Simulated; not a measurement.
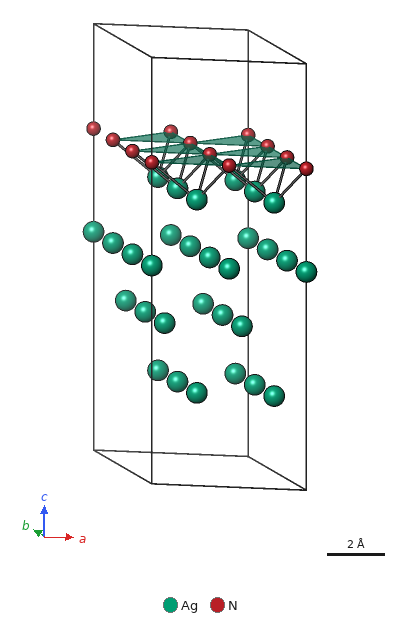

*The starting structure (polyhedral view of the 2 × 3 repeat of the cell, with the vacuum cut short, seen slightly off an axis; polyhedra are completed across the faces of the cell). An atom can appear more than once, as a periodic image.*

## Run report: Ag4N, geometry relaxation (part 1 of 2)

- system: Ag4N (slab, 5 atoms in the cell)
- method: DFT PBEsol, scalar-relativistic, plane waves, PAW, no spin polarisation

The structure derives from an entry of the Crystallography Open Database. The input holds or restrains some coordinates. It belongs to a series of runs on one base structure; here: N over the place (1/3, 2/3) of the surface cell, its height relaxed.

## What the program printed
```
Engine: dft, x86_64-unknown-linux-gnu
Pseudopotentials: kind: paw
Pseudopotential: Ag, paw, valence charge 19, recommended cutoff 420 eV (normal), Ag.paw
Pseudopotential: N, paw, valence charge 5, recommended cutoff 420 eV (normal), N.paw
Functional definition: PBEsol
  exchange = pbesol_x
  correlation = pbesol_c
Crystal: 5 atoms, lattice volume = 185.227 Å³
Basis set: ecut = 420 eV, 3639 PW (Γ), exchange–correlation on 40×40×360 points (8 copies of the dense FFT grid, shifted against one another)
Bands: 49, of which v1, the nominal top of the filled ones, is band 41 counted from 1 (40 counted from 0)
Symmetry: 6 space group operations
Space group: P3m1 (ITA 156), of the structure as read, at distance tolerance 5.7e-5 Å
k-points: 19 of 144 (time reversal used)
Non-local potential: Ag, projectors of the file, l = 0: 3, l = 1: 2, l = 2: 2, l = 3: 1
Non-local potential: N, projectors of the file, l = 0: 2, l = 1: 2, l = 2: 1
PAW form: soft (Blöchl's): semilocal exchange-correlation on the pseudo side does not see the compensation charge
PAW frozen core: Ag, regenerated for the run's functional, and the local potential with it (the file was generated under x = pbe(κ = 0.804, μ = 0.2195149727645171), c = pbe(β = 0.06672455060314922))
PAW frozen core: N, regenerated for the run's functional, and the local potential with it (the file was generated under x = pbe(κ = 0.804, μ = 0.2195149727645171), c = pbe(β = 0.06672455060314922))
PAW one-centre angular grid: Ag, 590 points (default); XC on 64 Gauss nodes
PAW one-centre angular grid: N, 110 points (default); XC on 64 Gauss nodes
Initial density: superposition of atomic densities (neutral atoms: chi_scale 0, normalization atom), corrected by the library's trained network
Initial wavefunctions: pseudopotential atomic-orbital guess
Functional: x = pbesol(κ = 0.804, μ = 0.12345679012345678), c = pbesol(β = 0.046)
SCF iter   1: F=—  HF=-30462.736656 eV  |F-HF|=—  |Δ(HF+E_count)|=         —  Δρ=1.81e-2  dr2=7.82e0  ethr=1.77e-3  p=-0.145 e·Å  D=-1.42e-1 V/Å  ΔV_dip=3.69 eV  dr2_dipole=3.64e0  V_vac-E_F(+/−)=7.88/4.20 eV  ⟨swp⟩=10.0  Hψ=4249  notcnv=0  defer=15
efield: sawtooth ramp at fractional position 0.9673 (placed from the atoms, in the widest stretch of the axis that holds none; the zero of the levels goes with the place), width 0.0400; the density the first Hamiltonian is built on has a dipole p = -0.145 e·Å; the dipole correction subtracts the counter field D = -1.42e-1 V/Å, which shifts the + side's vacuum level by +3.69 eV against the − side's; the planar-averaged density in the ramp window peaks in size at 3.9e-6 e/Å³
preconditioner: auto → LDOS  [metal: Δε(μ)=0.083 eV  Ē_g=9.550 eV  σ=0.100 eV  W_gap=0.41  n_scr=18 (ndim 8)  ℏωp=19.1 eV  f_vac=0.569  D(μ)=1.47/eV (n_scr^D=8)  β→1.0]
SCF iter   2: F=—  HF=-30462.887748 eV  |F-HF|=—  |Δ(HF+E_count)|=   1.51e-1  Δρ=2.69e-2  dr2=1.48e1  ethr=1.77e-3  p=-0.094 e·Å  D=-9.15e-2 V/Å  ΔV_dip=2.38 eV  dr2_dipole=6.04e0  V_vac-E_F(+/−)=7.36/4.98 eV  ⟨swp⟩=2.4  Hψ=1647  notcnv=0  defer=52
SCF iter   3: F=—  HF=-30462.609820 eV  |F-HF|=—  |Δ(HF+E_count)|=   2.78e-1  Δρ=1.25e-2  dr2=3.89e0  ethr=1.77e-3  p=-0.104 e·Å  D=-1.01e-1 V/Å  ΔV_dip=2.64 eV  dr2_dipole=1.64e0  V_vac-E_F(+/−)=7.38/4.74 eV  ⟨swp⟩=2.0  Hψ=1103  notcnv=0  defer=51
SCF iter   4: F=—  HF=-30462.568593 eV  |F-HF|=—  |Δ(HF+E_count)|=   4.12e-2  Δρ=4.38e-3  dr2=6.03e-1  ethr=1.77e-3  p=-0.115 e·Å  D=-1.12e-1 V/Å  ΔV_dip=2.91 eV  dr2_dipole=2.27e-1  V_vac-E_F(+/−)=7.49/4.58 eV  ⟨swp⟩=2.0  Hψ=980  notcnv=0  defer=48
SCF iter   5: F=—  HF=-30462.562545 eV  |F-HF|=—  |Δ(HF+E_count)|=   6.05e-3  Δρ=2.37e-3  dr2=1.72e-1  ethr=7.45e-4  p=-0.114 e·Å  D=-1.11e-1 V/Å  ΔV_dip=2.89 eV  dr2_dipole=6.36e-2  V_vac-E_F(+/−)=7.45/4.56 eV  ⟨swp⟩=1.1  Hψ=1035  notcnv=0  defer=46
SCF iter   6: F=—  HF=-30462.559723 eV  |F-HF|=—  |Δ(HF+E_count)|=   2.82e-3  Δρ=7.41e-4  dr2=6.60e-3  ethr=2.12e-4  p=-0.113 e·Å  D=-1.11e-1 V/Å  ΔV_dip=2.88 eV  dr2_dipole=2.72e-3  V_vac-E_F(+/−)=7.40/4.53 eV  ⟨swp⟩=1.7  Hψ=1014  notcnv=0  defer=46
SCF iter   7: F=—  HF=-30462.558902 eV  |F-HF|=—  |Δ(HF+E_count)|=   8.21e-4  Δρ=6.94e-4  dr2=9.40e-3  ethr=8.15e-6  p=-0.114 e·Å  D=-1.11e-1 V/Å  ΔV_dip=2.89 eV  dr2_dipole=4.01e-3  V_vac-E_F(+/−)=7.41/4.51 eV  ⟨swp⟩=1.8  Hψ=1273  notcnv=0  defer=46
SCF iter   8: F=—  HF=-30462.558855 eV  |F-HF|=—  |Δ(HF+E_count)|=   4.66e-5  Δρ=4.60e-4  dr2=4.84e-3  ethr=8.15e-6  p=-0.114 e·Å  D=-1.12e-1 V/Å  ΔV_dip=2.90 eV  dr2_dipole=1.86e-3  V_vac-E_F(+/−)=7.41/4.50 eV  ⟨swp⟩=1.1  Hψ=896  notcnv=0  defer=47
SCF iter   9: F=—  HF=-30462.558811 eV  |F-HF|=—  |Δ(HF+E_count)|=   4.34e-5  Δρ=1.16e-4  dr2=2.66e-4  ethr=5.97e-6  p=-0.114 e·Å  D=-1.12e-1 V/Å  ΔV_dip=2.91 eV  dr2_dipole=7.89e-5  V_vac-E_F(+/−)=7.41/4.50 eV  ⟨swp⟩=1.0  Hψ=884  notcnv=0  defer=47
SCF iter  10: F=—  HF=-30462.558813 eV  |F-HF|=—  |Δ(HF+E_count)|=   1.49e-6  Δρ=3.34e-5  dr2=3.07e-5  ethr=3.28e-7  p=-0.114 e·Å  D=-1.12e-1 V/Å  ΔV_dip=2.91 eV  dr2_dipole=1.39e-5  V_vac-E_F(+/−)=7.42/4.51 eV  ⟨swp⟩=1.8  Hψ=912  notcnv=0  defer=47
iter 11 did not close the SCF: its close was put off until two iterations running show no level that it waits for move by more than its bar (scf_convergence_deferred on its scf_iter line)
SCF iter  11: F=-30462.558813 eV  HF=-30462.558814 eV  |F-HF|=1.28e-6  |Δ(HF+E_count)|=   1.35e-6  Δρ=2.05e-5  dr2=1.26e-6  ethr=1.23e-8  p=-0.114 e·Å  D=-1.12e-1 V/Å  ΔV_dip=2.91 eV  dr2_dipole=1.54e-7  V_vac-E_F(+/−)=7.42/4.51 eV  ⟨swp⟩=21.8  Hψ=8783  notcnv=0
iter 12 did not close the SCF: its close was put off until two iterations running show no level that it waits for move by more than its bar (scf_convergence_deferred on its scf_iter line)
SCF iter  12: F=-30462.558814 eV  HF=-30462.558814 eV  |F-HF|=1.97e-7  |Δ(HF+E_count)|=   1.30e-7  Δρ=1.09e-5  dr2=2.66e-7  ethr=1.56e-9  p=-0.114 e·Å  D=-1.12e-1 V/Å  ΔV_dip=2.91 eV  dr2_dipole=1.46e-10  V_vac-E_F(+/−)=7.42/4.51 eV  ⟨swp⟩=11.3  Hψ=7572  notcnv=0
SCF iter  13: F=-30462.558814 eV  HF=-30462.558814 eV  |F-HF|=6.37e-8  |Δ(HF+E_count)|=   2.56e-8  Δρ=3.62e-6  dr2=6.27e-8  ethr=3.28e-10  p=-0.114 e·Å  D=-1.12e-1 V/Å  ΔV_dip=2.91 eV  dr2_dipole=1.71e-8  V_vac-E_F(+/−)=7.42/4.51 eV  ⟨swp⟩=10.3  Hψ=6979  notcnv=0
SCF 1 converged in 13 iterations: F = -30462.558814 eV  dr2 = 6.27e-8
  greatest PAW one-centre occupation: 1.001 electrons in one spin orbital (limit 2), on the Ag atom at site 3 (counted from 0), in its partial waves of l = 0
relax step   1: F+E_penalty+E_count = -30462.55881410 eV  Δ(F+E_penalty+E_count) = +0.000e0 eV  max|allowed force component| = 8.099e-1 eV/Å  Δτ_max = 0.0000 Å  (13 SCF iters, dr2 threshold 1.00e-5 eV, accepted)
Initial density: handed on by an earlier stage of this run
Initial wavefunctions: those handed on with the density
iter 1 solved again at ethr=1.30e-4 eV; its pass at ethr=3.10e-3 eV (dr2=1.05e-1 eV) is discarded
SCF iter   1: F=—  HF=-30462.606413 eV  |F-HF|=—  |Δ(HF+E_count)|=         —  Δρ=5.91e-3  dr2=1.04e-1  ethr=1.30e-4  p=-0.114 e·Å  D=-1.12e-1 V/Å  ΔV_dip=2.91 eV  dr2_dipole=1.66e-2  V_vac-E_F(+/−)=7.43/4.52 eV  ⟨swp⟩=1.0  Hψ=2437  notcnv=0  defer=49
efield: sawtooth ramp at fractional position 0.9673 (handed on by an earlier solve), width 0.0400; the density the first Hamiltonian is built on has a dipole p = -0.114 e·Å; the dipole correction subtracts the counter field D = -1.12e-1 V/Å, which shifts the + side's vacuum level by +2.91 eV against the − side's; the planar-averaged density in the ramp window peaks in size at 3.7e-7 e/Å³
preconditioner: auto → LDOS  [metal: Δε(μ)=0.022 eV  Ē_g=9.645 eV  σ=0.100 eV  W_gap=0.12  n_scr=18 (ndim 8)  ℏωp=19.1 eV  f_vac=0.571  D(μ)=5.01/eV (n_scr^D=18)  β→1.0]
SCF iter   2: F=—  HF=-30462.597138 eV  |F-HF|=—  |Δ(HF+E_count)|=   9.27e-3  Δρ=2.53e-3  dr2=2.50e-2  ethr=1.29e-4  p=-0.113 e·Å  D=-1.10e-1 V/Å  ΔV_dip=2.87 eV  dr2_dipole=4.17e-3  V_vac-E_F(+/−)=7.37/4.50 eV  ⟨swp⟩=2.0  Hψ=1086  notcnv=0  defer=49
SCF iter   3: F=—  HF=-30462.597482 eV  |F-HF|=—  |Δ(HF+E_count)|=   3.44e-4  Δρ=1.69e-3  dr2=1.42e-2  ethr=3.09e-5  p=-0.112 e·Å  D=-1.09e-1 V/Å  ΔV_dip=2.84 eV  dr2_dipole=1.74e-3  V_vac-E_F(+/−)=7.36/4.52 eV  ⟨swp⟩=2.0  Hψ=1162  notcnv=0  defer=49
SCF iter   4: F=—  HF=-30462.596815 eV  |F-HF|=—  |Δ(HF+E_count)|=   6.67e-4  Δρ=9.56e-4  dr2=3.64e-3  ethr=1.75e-5  p=-0.111 e·Å  D=-1.09e-1 V/Å  ΔV_dip=2.83 eV  dr2_dipole=5.75e-4  V_vac-E_F(+/−)=7.34/4.51 eV  ⟨swp⟩=1.9  Hψ=1043  notcnv=0  defer=49
SCF iter   5: F=—  HF=-30462.596657 eV  |F-HF|=—  |Δ(HF+E_count)|=   1.59e-4  Δρ=3.31e-4  dr2=8.79e-4  ethr=4.50e-6  p=-0.111 e·Å  D=-1.08e-1 V/Å  ΔV_dip=2.81 eV  dr2_dipole=3.00e-4  V_vac-E_F(+/−)=7.34/4.52 eV  ⟨swp⟩=2.1  Hψ=1403  notcnv=0  defer=49
SCF iter   6: F=-30462.596574 eV  HF=-30462.596602 eV  |F-HF|=2.79e-5  |Δ(HF+E_count)|=   5.43e-5  Δρ=8.39e-5  dr2=2.98e-5  ethr=5.06e-8  p=-0.111 e·Å  D=-1.08e-1 V/Å  ΔV_dip=2.82 eV  dr2_dipole=7.96e-6  V_vac-E_F(+/−)=7.34/4.52 eV  ⟨swp⟩=21.0  Hψ=10173  notcnv=0
SCF 2 converged in 6 iterations: F = -30462.596574 eV  dr2 = 2.98e-5
relax step   2: F+E_penalty+E_count = -30462.59657444 eV  Δ(F+E_penalty+E_count) = -3.776e-2 eV  max|allowed force component| = 5.327e-1 eV/Å  Δτ_max = 0.0559 Å  (6 SCF iters, dr2 threshold 4.10e-5 eV, accepted)
iter 1 solved again at ethr=3.50e-4 eV; its pass at ethr=3.10e-3 eV (dr2=2.84e-1 eV) is discarded
SCF iter   1: F=—  HF=-30462.652210 eV  |F-HF|=—  |Δ(HF+E_count)|=         —  Δρ=1.06e-2  dr2=2.85e-1  ethr=3.50e-4  p=-0.111 e·Å  D=-1.08e-1 V/Å  ΔV_dip=2.82 eV  dr2_dipole=2.94e-2  V_vac-E_F(+/−)=7.36/4.54 eV  ⟨swp⟩=1.2  Hψ=2820  notcnv=0  defer=48
efield: sawtooth ramp at fractional position 0.9673 (handed on by an earlier solve), width 0.0400; the density the first Hamiltonian is built on has a dipole p = -0.111 e·Å; the dipole correction subtracts the counter field D = -1.08e-1 V/Å, which shifts the + side's vacuum level by +2.82 eV against the − side's; the planar-averaged density in the ramp window peaks in size at 8.6e-7 e/Å³
preconditioner: auto → LDOS  [metal: Δε(μ)=0.020 eV  Ē_g=9.722 eV  σ=0.100 eV  W_gap=0.11  n_scr=18 (ndim 8)  ℏωp=19.1 eV  f_vac=0.574  D(μ)=5.55/eV (n_scr^D=18)  β→1.0]
SCF iter   2: F=—  HF=-30462.625010 eV  |F-HF|=—  |Δ(HF+E_count)|=   2.72e-2  Δρ=4.84e-3  dr2=8.33e-2  ethr=3.50e-4  p=-0.107 e·Å  D=-1.05e-1 V/Å  ΔV_dip=2.72 eV  dr2_dipole=8.22e-3  V_vac-E_F(+/−)=7.24/4.53 eV  ⟨swp⟩=2.1  Hψ=1204  notcnv=0  defer=48
SCF iter   3: F=—  HF=-30462.623310 eV  |F-HF|=—  |Δ(HF+E_count)|=   1.70e-3  Δρ=3.40e-3  dr2=5.26e-2  ethr=1.03e-4  p=-0.105 e·Å  D=-1.02e-1 V/Å  ΔV_dip=2.66 eV  dr2_dipole=5.82e-3  V_vac-E_F(+/−)=7.22/4.56 eV  ⟨swp⟩=2.0  Hψ=1027  notcnv=0  defer=48
SCF iter   4: F=—  HF=-30462.619879 eV  |F-HF|=—  |Δ(HF+E_count)|=   3.43e-3  Δρ=1.80e-3  dr2=1.66e-2  ethr=6.49e-5  p=-0.103 e·Å  D=-1.01e-1 V/Å  ΔV_dip=2.62 eV  dr2_dipole=3.76e-3  V_vac-E_F(+/−)=7.18/4.56 eV  ⟨swp⟩=1.8  Hψ=1042  notcnv=0  defer=48
SCF iter   5: F=—  HF=-30462.619666 eV  |F-HF|=—  |Δ(HF+E_count)|=   2.13e-4  Δρ=8.02e-4  dr2=3.86e-3  ethr=2.04e-5  p=-0.103 e·Å  D=-1.01e-1 V/Å  ΔV_dip=2.62 eV  dr2_dipole=9.11e-4  V_vac-E_F(+/−)=7.18/4.56 eV  ⟨swp⟩=2.0  Hψ=1428  notcnv=0  defer=48
SCF iter   6: F=—  HF=-30462.619270 eV  |F-HF|=—  |Δ(HF+E_count)|=   3.95e-4  Δρ=2.43e-4  dr2=1.33e-4  ethr=4.76e-6  p=-0.104 e·Å  D=-1.01e-1 V/Å  ΔV_dip=2.64 eV  dr2_dipole=6.92e-6  V_vac-E_F(+/−)=7.20/4.55 eV  ⟨swp⟩=2.0  Hψ=1458  notcnv=0  defer=49
SCF iter   7: F=—  HF=-30462.619252 eV  |F-HF|=—  |Δ(HF+E_count)|=   1.86e-5  Δρ=1.05e-4  dr2=4.37e-5  ethr=1.65e-7  p=-0.104 e·Å  D=-1.02e-1 V/Å  ΔV_dip=2.66 eV  dr2_dipole=1.27e-6  V_vac-E_F(+/−)=7.21/4.56 eV  ⟨swp⟩=3.0  Hψ=1955  notcnv=0  defer=49
SCF iter   8: F=-30462.619237 eV  HF=-30462.619247 eV  |F-HF|=9.77e-6  |Δ(HF+E_count)|=   4.84e-6  Δρ=3.84e-5  dr2=1.31e-5  ethr=2.19e-8  p=-0.105 e·Å  D=-1.02e-1 V/Å  ΔV_dip=2.66 eV  dr2_dipole=6.77e-7  V_vac-E_F(+/−)=7.22/4.56 eV  ⟨swp⟩=20.7  Hψ=9030  notcnv=0
SCF 3 converged in 8 iterations: F = -30462.619237 eV  dr2 = 1.31e-5
  Residual-converged pass: ⟨swp⟩=1.0  Hψ=1007  notcnv=0  max |occ|·‖R‖ = 7.0e-9 eV (tolerance 1.0e-8 eV)  dr2=1.31e-5  dr2_onsite=2.44e-7  max |Δocc| = 1.2e-10
relax step   3: F+E_penalty+E_count = -30462.61923731 eV  Δ(F+E_penalty+E_count) = -2.266e-2 eV  max|allowed force component| = 1.120e-1 eV/Å  Δτ_max = 0.1000 Å  (8 SCF iters, dr2 threshold 1.77e-5 eV, accepted)
SCF iter   1: F=—  HF=-30462.620927 eV  |F-HF|=—  |Δ(HF+E_count)|=         —  Δρ=1.76e-3  dr2=8.62e-3  ethr=8.60e-5  p=-0.105 e·Å  D=-1.02e-1 V/Å  ΔV_dip=2.66 eV  dr2_dipole=1.26e-3  V_vac-E_F(+/−)=7.21/4.55 eV  ⟨swp⟩=2.0  Hψ=1564  notcnv=0  defer=37
efield: sawtooth ramp at fractional position 0.9673 (handed on by an earlier solve), width 0.0400; the density the first Hamiltonian is built on has a dipole p = -0.105 e·Å; the dipole correction subtracts the counter field D = -1.02e-1 V/Å, which shifts the + side's vacuum level by +2.66 eV against the − side's; the planar-averaged density in the ramp window peaks in size at 8.7e-7 e/Å³
preconditioner: auto → LDOS  [metal: Δε(μ)=0.016 eV  Ē_g=9.746 eV  σ=0.100 eV  W_gap=0.09  n_scr=18 (ndim 8)  ℏωp=19.1 eV  f_vac=0.574  D(μ)=5.10/eV (n_scr^D=18)  β→1.0]
SCF iter   2: F=—  HF=-30462.619973 eV  |F-HF|=—  |Δ(HF+E_count)|=   9.54e-4  Δρ=7.51e-4  dr2=2.48e-3  ethr=1.06e-5  p=-0.106 e·Å  D=-1.03e-1 V/Å  ΔV_dip=2.69 eV  dr2_dipole=5.08e-4  V_vac-E_F(+/−)=7.24/4.56 eV  ⟨swp⟩=2.0  Hψ=1575  notcnv=0  defer=44
SCF iter   3: F=—  HF=-30462.620106 eV  |F-HF|=—  |Δ(HF+E_count)|=   1.32e-4  Δρ=5.12e-4  dr2=1.11e-3  ethr=3.07e-6  p=-0.106 e·Å  D=-1.04e-1 V/Å  ΔV_dip=2.70 eV  dr2_dipole=1.06e-4  V_vac-E_F(+/−)=7.25/4.55 eV  ⟨swp⟩=1.1  Hψ=886  notcnv=0  defer=44
SCF iter   4: F=—  HF=-30462.620094 eV  |F-HF|=—  |Δ(HF+E_count)|=   1.13e-5  Δρ=3.93e-4  dr2=5.55e-4  ethr=1.37e-6  p=-0.106 e·Å  D=-1.04e-1 V/Å  ΔV_dip=2.70 eV  dr2_dipole=6.93e-5  V_vac-E_F(+/−)=7.25/4.55 eV  ⟨swp⟩=1.1  Hψ=908  notcnv=0  defer=44
SCF iter   5: F=—  HF=-30462.620104 eV  |F-HF|=—  |Δ(HF+E_count)|=   9.43e-6  Δρ=1.11e-4  dr2=9.65e-5  ethr=6.85e-7  p=-0.106 e·Å  D=-1.04e-1 V/Å  ΔV_dip=2.71 eV  dr2_dipole=3.46e-5  V_vac-E_F(+/−)=7.25/4.55 eV  ⟨swp⟩=2.0  Hψ=1008  notcnv=0  defer=43
SCF iter   6: F=—  HF=-30462.620103 eV  |F-HF|=—  |Δ(HF+E_count)|=   1.04e-6  Δρ=1.63e-5  dr2=2.87e-6  ethr=1.19e-7  p=-0.106 e·Å  D=-1.04e-1 V/Å  ΔV_dip=2.70 eV  dr2_dipole=9.79e-7  V_vac-E_F(+/−)=7.25/4.55 eV  ⟨swp⟩=1.6  Hψ=964  notcnv=0  defer=43
SCF iter   7: F=—  HF=-30462.620104 eV  |F-HF|=—  |Δ(HF+E_count)|=   1.06e-6  Δρ=1.22e-5  dr2=8.02e-7  ethr=9.68e-10  p=-0.106 e·Å  D=-1.04e-1 V/Å  ΔV_dip=2.70 eV  dr2_dipole=1.53e-7  V_vac-E_F(+/−)=7.25/4.55 eV  ⟨swp⟩=19.2  Hψ=8384  notcnv=0
iter 8 did not close the SCF: its close was put off until two iterations running show no level that it waits for move by more than its bar (scf_convergence_deferred on its scf_iter line)
SCF iter   8: F=-30462.620104 eV  HF=-30462.620104 eV  |F-HF|=3.16e-7  |Δ(HF+E_count)|=   2.19e-8  Δρ=5.14e-6  dr2=3.04e-7  ethr=9.68e-10  p=-0.106 e·Å  D=-1.04e-1 V/Å  ΔV_dip=2.70 eV  dr2_dipole=7.93e-8  V_vac-E_F(+/−)=7.25/4.55 eV  ⟨swp⟩=12.7  Hψ=7057  notcnv=0
SCF iter   9: F=-30462.620104 eV  HF=-30462.620104 eV  |F-HF|=2.29e-8  |Δ(HF+E_count)|=   2.97e-8  Δρ=1.80e-6  dr2=3.77e-8  ethr=3.75e-10  p=-0.106 e·Å  D=-1.04e-1 V/Å  ΔV_dip=2.70 eV  dr2_dipole=6.45e-9  V_vac-E_F(+/−)=7.25/4.55 eV  ⟨swp⟩=10.5  Hψ=6829  notcnv=0
SCF 4 converged in 9 iterations: F = -30462.620104 eV  dr2 = 3.77e-8
relax step   4: F+E_penalty+E_count = -30462.62010386 eV  Δ(F+E_penalty+E_count) = -8.666e-4 eV  max|allowed force component| = 1.615e-3 eV/Å  Δτ_max = 0.0156 Å  (9 SCF iters, dr2 threshold 7.84e-7 eV, accepted)
iter 1 solved again at ethr=4.80e-11 eV; its pass at ethr=3.10e-3 eV (dr2=3.89e-8 eV) is discarded
SCF iter   1: F=—  HF=-30462.620108 eV  |F-HF|=—  |Δ(HF+E_count)|=         —  Δρ=1.90e-6  dr2=4.01e-8  ethr=4.80e-11  p=-0.106 e·Å  D=-1.04e-1 V/Å  ΔV_dip=2.70 eV  dr2_dipole=7.07e-9  V_vac-E_F(+/−)=7.25/4.55 eV  ⟨swp⟩=1.0  Hψ=2318  notcnv=0
efield: sawtooth ramp at fractional position 0.9673 (handed on by an earlier solve), width 0.0400; the density the first Hamiltonian is built on has a dipole p = -0.106 e·Å; the dipole correction subtracts the counter field D = -1.04e-1 V/Å, which shifts the + side's vacuum level by +2.70 eV against the − side's; the planar-averaged density in the ramp window peaks in size at 7.5e-7 e/Å³
preconditioner: auto → LDOS  [metal: Δε(μ)=0.008 eV  Ē_g=9.744 eV  σ=0.100 eV  W_gap=0.04  n_scr=18 (ndim 8)  ℏωp=19.1 eV  f_vac=0.574  D(μ)=5.17/eV (n_scr^D=18)  β→1.0]
SCF iter   2: F=-30462.620104 eV  HF=-30462.620104 eV  |F-HF|=7.76e-9  |Δ(HF+E_count)|=   3.83e-6  Δρ=1.57e-6  dr2=7.06e-9  ethr=4.80e-11  p=-0.106 e·Å  D=-1.04e-1 V/Å  ΔV_dip=2.70 eV  dr2_dipole=1.10e-10  V_vac-E_F(+/−)=7.25/4.55 eV  ⟨swp⟩=11.9  Hψ=6397  notcnv=0
SCF 5 converged in 2 iterations: F = -30462.620104 eV  dr2 = 7.06e-9
relax step   5: F+E_penalty+E_count = -30462.62010390 eV  Δ(F+E_penalty+E_count) = -3.564e-8 eV  max|allowed force component| = 1.630e-3 eV/Å  Δτ_max = 0.0000 Å  (2 SCF iters, accepted)
```

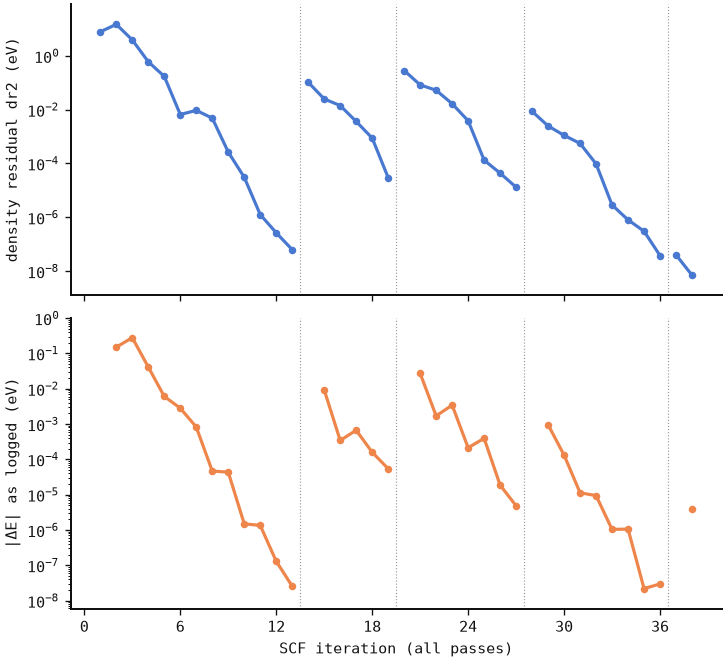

*Convergence of the self-consistent field: density residual dr2 and size of the energy change against the SCF iteration. The dotted lines part the SCF passes of the relaxation: geometry steps, rejected trials and re-solves on a re-selected basis.*

The 5 passes take 2 to 13 iterations each, 38 in all.

Time and hardware: the PBEsol relaxation behind this (5 atoms in its input) took 32 s on 2 threads of Intel Xeon Platinum 8488C (Sapphire Rapids), with a peak memory of 0.55 GiB. Command: `dft run input.yaml --threads 2 --pin off --max-ram 5120MiB --backend cpu --events-out ev --progress --plain --runs-dir out`. The host was shared with other jobs. The program was a development build.
